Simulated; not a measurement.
# ZrGeTe: what Al Kα photoemission sees of the valence band

ZrGeTe (space group P4/nmm, No. 129), with a = 3.866 Å and c = 8.599 Å. Calculated with the LDA functional (a plane-wave cutoff of 420 eV and 8 × 8 × 4 k-points); the density of states was taken on 10 × 10 × 6 k-points. Each shell's density of states is weighted with its atomic cross section and its angular factor (unpolarised light, analyser at 90°) and broadened (Gaussian of 0.2 eV, Lorentzian of 0.2 eV growing by 0.08 eV per eV of depth).

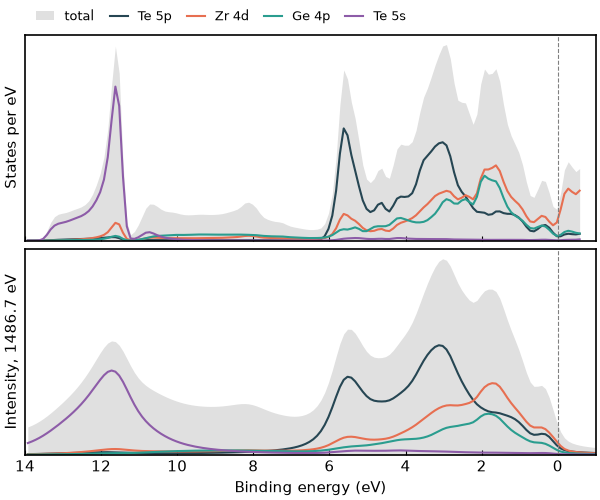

Of the intensity that the plotted states yield at 1486.7 eV no shell's share differs by more than 8 points from its share of the states, so the spectrum follows the density of states. In the plot the spectrum peaks at 1.8 eV (a mix, Zr 4d first with 42 %), 3.0 eV (Te 5p, 56 %), 5.5 eV (Te 5p, 62 %) and 11.7 eV (Te 5s, 75 %). Other strong lines lie outside the plot: Ge 3d at 24.4 eV and Zr 4p at 27.4 eV. Measured levels of such inner shells lie deeper.

Kohn–Sham levels stand in for ionisation energies here, which is an approximation. Spin–orbit coupling is left out; with Te it would split and shift some states.

Cost of the run (SCF and DOS, LDA, ZrGeTe, 6 atoms, k-mesh 8×8×4, cutoff 420 eV, dense mesh 10×10×6): 15 s of wall time on 4 threads of Arm Neoverse V1, shared host.
